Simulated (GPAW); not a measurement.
# The band structure of Sr₂NH

Sr₂NH, trigonal, space group R3̄m (No. 166); a = 3.813 Å and c = 18.907 Å. The plot shows bands computed with LDA in GPAW (a plane-wave cutoff of 600 eV). Dots are the computed points. Zero is the top of the valence band.

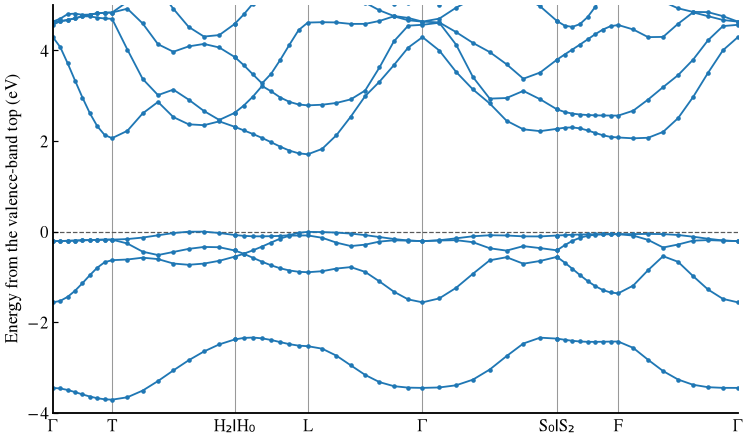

## Read from the plot

1. Where on the path does the valence band peak?
2. Where does the lowest empty state lie?
3. Is the gap on this path direct, and how large is it?

## Answers

1. Between H₂ and T (about 25 % of the way from H₂). Another maximum, at L, lies only 6 meV lower.
2. At L.
3. It is indirect, but only by 6 meV: 1.71 eV.

LDA as a rule gives too small a gap, so the measured one is probably larger. The run says nothing on whether this crystal structure is the stable one.

Measured cost of this study's runs, whether or not they are used above (GPAW, LDA, Sr2HN, 4 atoms, cutoff 600 eV), all on 4 MPI ranks of Arm Neoverse V2, shared host:

| run | k-mesh | wall time |
| --- | --- | --- |
| SCF | 8×8×8 | 37 s |
| bands | – | 42 s |

Each time is that of one step. Some steps read the files of earlier runs, which need not all be listed here.
